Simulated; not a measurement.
# Li₂NH seen along its three axes

Li₂NH in the orthorhombic space group Imm2, with a = 5.136 Å, b = 10.359 Å and c = 3.340 Å. The picture shows the structure after relaxing cell and atoms with LDA.

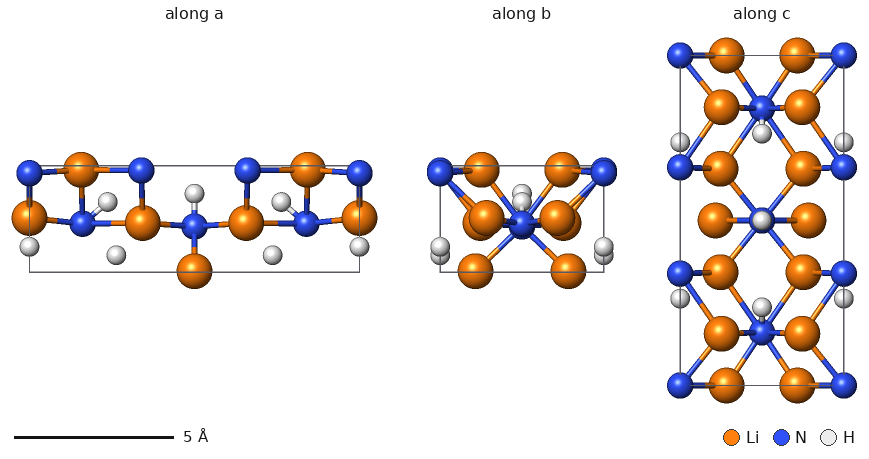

All three outlines are rectangles: b and c (10.36 by 3.34 Å) down a, a and c (5.14 by 3.34 Å) down b and a and b (5.14 by 10.36 Å) down c.

Atoms that lie behind one another merge in such a view: the 36 balls drawn show at 21 places down a, 20 places down b and 31 places down c.

The structure is taken as given: this run doesn't tell whether it is the form that the compound takes at room conditions.

Cost of the run (cell relaxation, LDA, Li2HN, 12 atoms, k-mesh 10×10×10, cutoff 420 eV): 39 s of wall time on 4 threads of Intel Xeon Platinum 8375C at 2.90GHz (Ice Lake), shared host.
